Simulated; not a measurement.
# Collinear magnetic orders of MnSe in P4/nmm, not its usual structure, part 2 of 2

Wanted: the moments of MnSe in P4/nmm, not its usual structure and the energy of each order that was tried.

Plane-wave spin-polarised DFT; first run at PBEsol with U = 4 eV on Mn d; each input names its own settings.

So far, largest site moment (μB): step 2 (start 1: ferro ++) 3.72; step 3 (antiferromagnetic, start moments [4.5, -4.5, 0.0, 0.0] μB …) 3.79.

### Step 4. Order 3, typed as antiferro q=(1/2,1/2,1/2) +−+−

Level of this step: PBEsol with U = 4 eV on Mn d; plane-wave spin-polarised DFT, collinear, default PAW files, self-consistent single point.

Wavevectors q are in fractions of the reciprocal vectors of the first cell as typed.

This order needs a doubled cell of 8 atoms.

File input.yaml:

```yaml
crystal:
  lattice:
    - [7.226578, 0.0, 0.0]
    - [3.613289, 3.613289, 0.0]
    - [3.613289, 0.0, 6.246356]
  atoms:
    - { symbol: Mn, position: [0.0, 0.0, 0.0], spin: 4.5 }
    - { symbol: Mn, position: [0.5, 0.0, 0.0], spin: -4.5 }
    - { symbol: Mn, position: [0.0, 0.5, 0.0], spin: 4.5 }
    - { symbol: Mn, position: [0.5, 0.5, 0.0], spin: -4.5 }
    - { symbol: Se, position: [0.8748415, 0.0, 0.750317] }
    - { symbol: Se, position: [0.3748415, 0.0, 0.750317] }
    - { symbol: Se, position: [0.6251585, 0.5, 0.249683] }
    - { symbol: Se, position: [0.1251585, 0.5, 0.249683] }
magnetization:
  spin_polarized: true
kpoints:
  mp_grid: { grid: [7, 7, 7] }
hamiltonian:
  xc: pbesol
  hubbard: { sites: [{ species: Mn, l: d, u_eff: 4.0 }] }
scf:
  occupations: { method: fermi_dirac, width: 0.02 }
  lower_state_search: "off"
checkpoint:
  write: ground.run
  compress: false
  write_wavefunctions: false
  write_every: 100000
```

Run with:

```bash
$ dft run input.yaml --threads 2 --pin off --max-ram 5120MiB --backend cpu --events-out ev --progress --plain --runs-dir out
```

Numbers of over 12 decimals in the logs are rounded to 6 here.

The program printed:

```text
[...]
Crystal: 8 atoms, lattice volume = 163.103 Å³
Basis set: ecut = 420 eV, 3109 PW (Γ)
Bands: 86, of which v1, the nominal top of the filled ones, is band 62 counted from 1 (61 counted from 0)
Symmetry: 8 space group operations
[...]
k-points: 64 of 343
[...]
Starting moments: Σ|m| = 18 μB on 4 of 8 sites
[...]
Per-site moments (μB) at R_I (Å): [(3.839652, 0.984514), (-3.839652, 0.984514), (3.839652, 0.984514), (-3.839652, 0.984514), (4.4182536230408794e-16, 0.984514), (-4.475887407405093e-16, 0.984514), (3.253113868685223e-17, 0.984514), (-2.176536709124778e-17, 0.984514)]
Free energy (F): -37165.450355 eV
[...]
Internal energy: -37165.450355 eV  (E = F + TS)
E sigma→0 (E₀):  -37165.450355 eV
Fermi energy:    10.041835 eV
[...]
Occupation matrices written to <dir>
[key lines of the parts left out:]
SCF converged after 14 iterations
Magnetization: 0.0000 μB (62.0000 up, 62.0000 down)
```

Run time: 62 s. Hardware: 2 threads of Arm Neoverse V2, shared host; peak memory 1.5 GiB.

Site moment by atom:

| atom | site moment (μB) |
| --- | --- |
| Mn1 | 3.84 |
| Mn2 | -3.84 |
| Mn3 | 3.84 |
| Mn4 | -3.84 |
| Se5 | 0.00 |
| Se6 | 0.00 |
| Se7 | 0.00 |
| Se8 | 0.00 |

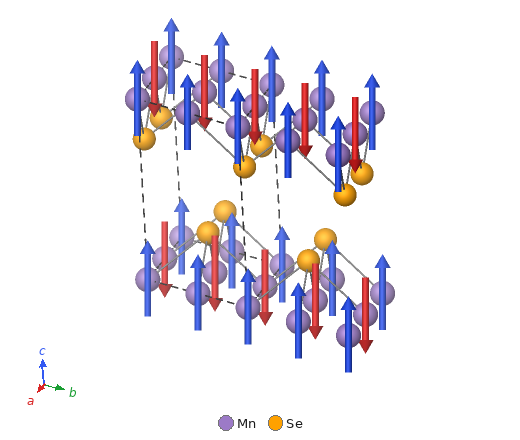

Site moment as arrows, the longest 3.84 μB. Up and down stand for the sign. Arrows give size and sign along the axis of quantisation, drawn up and down the page. The two directions have two colours. Bonds to atoms that aren't drawn are left out. 1×2×1 cells are drawn. Some periodic images of atoms are drawn too.

The run ends antiferromagnetic, with moments up to 3.84 μB, 262 meV an atom below the first run in free energy.

### Step 5. Order 4, typed as antiferro q=(0,0,1/2) +−−+

The density is converged from the given moments; the state reached depends on that start.

This order needs a doubled cell of 8 atoms.

This run holds the same structure in another cell (a 7.227 → 3.613 Å, b 5.110 → 3.613 Å, c 7.216 → 12.493 Å, α 69.3 → 90.0°, β 60.0 → 90.0°, γ 45.0 → 90.0°).

input.yaml, the sections that differ from step 4:

```yaml
crystal:
  lattice:
    - [3.613289, 0.0, 0.0]
    - [0.0, 3.613289, 0.0]
    - [0.0, 0.0, 12.492712]
  atoms:
    - { symbol: Mn, position: [0.0, 0.0, 0.0], spin: 4.5 }
    - { symbol: Mn, position: [0.0, 0.0, 0.5], spin: -4.5 }
    - { symbol: Mn, position: [0.5, 0.5, 0.0], spin: -4.5 }
    - { symbol: Mn, position: [0.5, 0.5, 0.5], spin: 4.5 }
    - { symbol: Se, position: [0.5, 0.0, 0.3751585] }
    - { symbol: Se, position: [0.5, 0.0, 0.8751585] }
    - { symbol: Se, position: [0.0, 0.5, 0.1248415] }
    - { symbol: Se, position: [0.0, 0.5, 0.6248415] }
kpoints:
  mp_grid: { grid: [8, 8, 3] }
# magnetization, hamiltonian, scf, checkpoint: as in step 4
```

The program printed:

```text
[...]
Crystal: 8 atoms, lattice volume = 163.103 Å³
Basis set: ecut = 420 eV, 3177 PW (Γ)
Bands: 86, of which v1, the nominal top of the filled ones, is band 62 counted from 1 (61 counted from 0)
Symmetry: 16 space group operations
[...]
k-points: 30 of 192
[...]
Starting moments: Σ|m| = 18 μB on 4 of 8 sites
[...]
Per-site moments (μB) at R_I (Å): [(3.792288, 0.984514), (-3.792288, 0.984514), (-3.792288, 0.984514), (3.792288, 0.984514), (-8.420412762170123e-17, 0.984514), (1.933143590849087e-16, 0.984514), (1.826553229464402e-16, 0.984514), (-2.1570750146036866e-16, 0.984514)]
Free energy (F): -37166.261424 eV
[...]
Internal energy: -37166.261424 eV  (E = F + TS)
E sigma→0 (E₀):  -37166.261424 eV
Fermi energy:    10.435372 eV
[...]
Occupation matrices written to <dir>
[key lines of the parts left out:]
SCF converged after 15 iterations
Magnetization: 0.0000 μB (62.0000 up, 62.0000 down)
```

Run time: 29 s. Hardware: 2 threads; peak memory 0.93 GiB.

The run ends antiferromagnetic, with moments up to 3.79 μB, 363 meV an atom below the first run in free energy.

### Step 6. The states side by side

Lowest of the starts tried; no proof of the ground state. Ranking, by row:

| typed order | final state | order kept | energy over the lowest (meV an atom) | energy (meV a magnetic atom) | largest moment (μB) | net moment (μB a cell) | atoms |
| --- | --- | --- | --- | --- | --- | --- | --- |
| antiferro +- | antiferromagnetic | yes | 0 | 0 | 3.792 | 0 | 4 |
| antiferro q=(0,0,1/2) +--+ | antiferromagnetic | yes | 0.695 | 1.391 | 3.792 | 0 | 8 |
| antiferro q=(1/2,1/2,1/2) +-+- | antiferromagnetic | yes | 102.1 | 204.2 | 3.84 | 0 | 8 |
| ferro ++ | ferromagnetic | yes | 364.1 | 728.2 | 3.716 | 8.343 | 4 |

### Step 7. Check by the couplings

Couplings from a run on the lowest state (constrained moments), the nearest shells, then any above a tenth of the largest J:

| pair | distance (Å) | mean J (meV) | range within the shell (meV) |
| --- | --- | --- | --- |
| Mn–Mn | 2.55 | -76.0 | 0 |
| Mn–Mn | 3.61 | -32.1 | 0 |
| Mn–Mn | 5.11 | 0.251 | 0 |
| Mn–Mn | 5.71 | -1.43 | 0 |
| Mn–Mn | 6.25 | -0.265 | 0 |
| Mn–Mn | 6.75 | -0.282 | 0 |
| Mn–Mn | 7.22 | -0.0994 | 0 |
| Mn–Mn | 7.23 | 0.676 | 0 |

With E = −Σ J e·e over ordered pairs, summed pair by pair out to 11.43 Å, the orders cost (meV a magnetic atom):

| typed order | self-consistent | from the couplings |
| --- | --- | --- |
| antiferro +- | 0.0 | 0.0 |
| antiferro q=(0,0,1/2) +--+ | 1.4 | 1.5 |
| antiferro q=(1/2,1/2,1/2) +-+- | 204.2 | 55.5 |
| ferro ++ | 728.2 | 632.6 |

### Step 8. Results

| Property | Result |
| --- | --- |
| lowest state found | antiferromagnetic (typed antiferro +−) |
| largest site moment in that state | 3.79 μB |
| net moment a cell in that state | 0 μB |
| next state | antiferromagnetic, 1.39 meV a magnetic atom higher |

What this shows: Of the runs that finished, the antiferromagnetic state from the start «antiferro +−» lies lowest, with moments up to 3.79 μB, 1.4 meV a magnetic atom below the next, another antiferromagnetic state. The two lowest states lie so close that the mesh, the functional or spin–orbit coupling could swap them. The moments on Mn change by no more than 4 % between the orders, so they keep their size. The couplings rank the orders as the self-consistent runs do; the largest miss is 149 meV, on an order at 204 meV.

To bear in mind: The k meshes of the cells are not all equivalent, which blurs small differences. Only free energies at a smearing of 0.02 eV are compared; with states at the Fermi level the differences shift at zero width. Only 4 distinct collinear end states were compared; further patterns, canted and longer-period orders are not in the ranking. The cell is a computed entry of a database, at its computed volume; whether it is the phase that this substance takes at low temperature was not checked, so the results belong to this structure alone. The program's own search for lower states was off in the run that this rests on.

[Logs and program files are shortened in this print: banners, set-up blocks, solver, clock and traceback lines can be left out without a mark of their own.]

[Logs are printed without paths, hosts, clocks, repeated set-up lines and the standing remarks that a program may print on its own settings, such as how far it seeks lower states.]

[Hosts, paths, dates, database ids (printed as entryN), source tags and the programs' standing remarks are cut or masked in the printed files.]

[Where a cell is said to come from a database of computed structures, the database is the Materials Project.]
